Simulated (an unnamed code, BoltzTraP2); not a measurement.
The system is ZrSeS, space group P3m1.

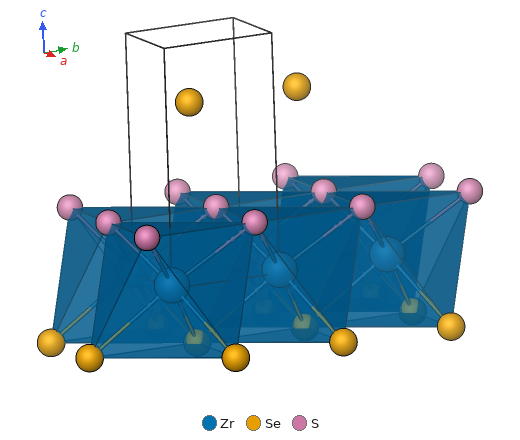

The structure (zirconium blue, selenium orange, sulfur pink). Bonds to atoms that aren't drawn are left out. 1×2×1 cells are drawn. Some periodic images of atoms are drawn too.

```yaml
crystal:
  lattice:
    - [3.64547, 0.00000, 0.00000]
    - [-1.82274, 3.15707, 0.00000]
    - [0.00000, 0.00000, 5.81716]
  atoms:
    - { symbol: Zr, position: [0.00000, 0.00000, 0.01334] }
    - { symbol: Se, position: [0.66667, 0.33333, 0.73293] }
    - { symbol: S, position: [0.33333, 0.66667, 0.25372] }
```

Level of theory: DFT LDA, scalar-relativistic, plane waves, PAW, in the unnamed code. Settings: cutoff 420 eV, 12×12×6 k-mesh, fixed occupations. The continuum model cannot tell whether a carrier traps itself on a few atoms, as holes do in many halides and oxides. Semilocal functionals usually give gaps that are too small, and light masses that are too light along with them. Spin–orbit coupling is left out, which can shift and split bands of the heavier elements.

**Question.** What does the calculation give for the ε∞?

With one main axis (trigonal system), two principal values must be equal and the third, along that axis, is free. The principal values of the ε∞ are 8.68, 16.79 and 16.79.

ε∞:

```
16.79  0.00  0.00
 0.00 16.79  0.00
 0.00  0.00  8.68
```

Measured cost of this study's runs, whether or not they are used above (ZrSeS, 3 atoms), all on 2 threads of Intel Xeon Platinum 8581C at 2.10GHz (Emerald Rapids), shared host:

| program | run | level | k-mesh | cutoff | dense mesh | runs | wall time |
| --- | --- | --- | --- | --- | --- | --- | --- |
| unnamed code | SCF | LDA | 6×6×4 | 420 eV | – | 1 | 2.5 s |
| unnamed code | cell relaxation | LDA | 12×12×6 | 420 eV | – | 3 | 9.5 to 41 s each |
| unnamed code | SCF | LDA+U | 12×12×6 | 420 eV | – | 1 | 12 s |
| unnamed code | SCF, dense-mesh levels and bands, from a saved state | LDA | 12×12×6 | 420 eV | 18×18×10 | 1 | 14 s |
| unnamed code | SCF and states at listed k-points, from a saved state | LDA | 12×12×6 | 420 eV | – | 1 | 8.5 s |
| BoltzTraP2 | BoltzTraP2 interpolation and integration | LDA | – | – | 18×18×10 | 1 | 4.7 s |
| unnamed code | relaxation of atoms and states at listed k-points | LDA | 9×9×6 | 420 eV | – | 6 | 14 to 31 s each |
| unnamed code | relaxation of atoms | LDA | 9×9×6 | 420 eV | – | 1 | 20 s |
| unnamed code | SCF | LDA, spin-orbit | 9×9×6 | 420 eV | – | 1 | 14 s |
| unnamed code | DFPT phonons | LDA | 12×12×6 | 420 eV | – | 1 | 3.4 min |

[Launcher and loader lines and one remark on files are left out of these logs.]

[Logs are printed without paths, hosts, clocks, repeated set-up lines and the standing remarks that a program may print on its own settings, such as how far it seeks lower states.]

[Hosts, paths, dates, database ids (printed as entryN), source tags and the programs' standing remarks are cut or masked in the printed files.]
